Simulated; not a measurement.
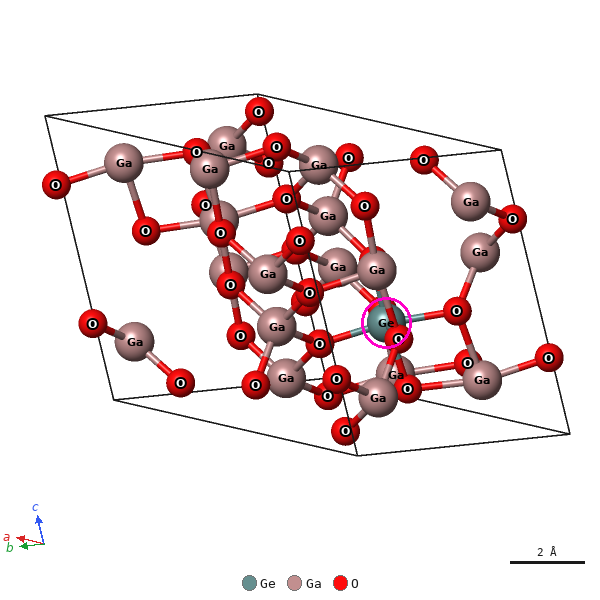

View from a general direction, drawn as a ball-and-stick model. The wireframe shows the supercell. The host is Ga₂O₃, in a cell of 40 sites, and the cell is neutral. A ring marks the defect's site.

What imperfection does the supercell contain?

Answer. Germanium on a gallium site (a substitutional impurity). It is bonded to six O in a distorted octahedral arrangement at about 1.9 to 2.0 Å.

Calculation details: DFT LDA, scalar-relativistic, plane waves, PAW; a basis cut at 420 eV, Brillouin-zone sampling on a 2×2×2 mesh, Gaussian smearing of 0.01 eV, collinear spins.

Is there a net spin in the supercell?

Answer. No net moment in this solution; with an odd number of electrons that comes from partly filled bands.

The atoms were relaxed in the host's cell with DFT LDA, scalar-relativistic, plane waves, PAW.

The LDA relaxation behind this (40 atoms in its input) took 10 min of wall time on 4 threads of AMD EPYC (Zen 3), with a peak memory of 2.1 GiB. The machine was shared, so the time is rough. The program was a development build.
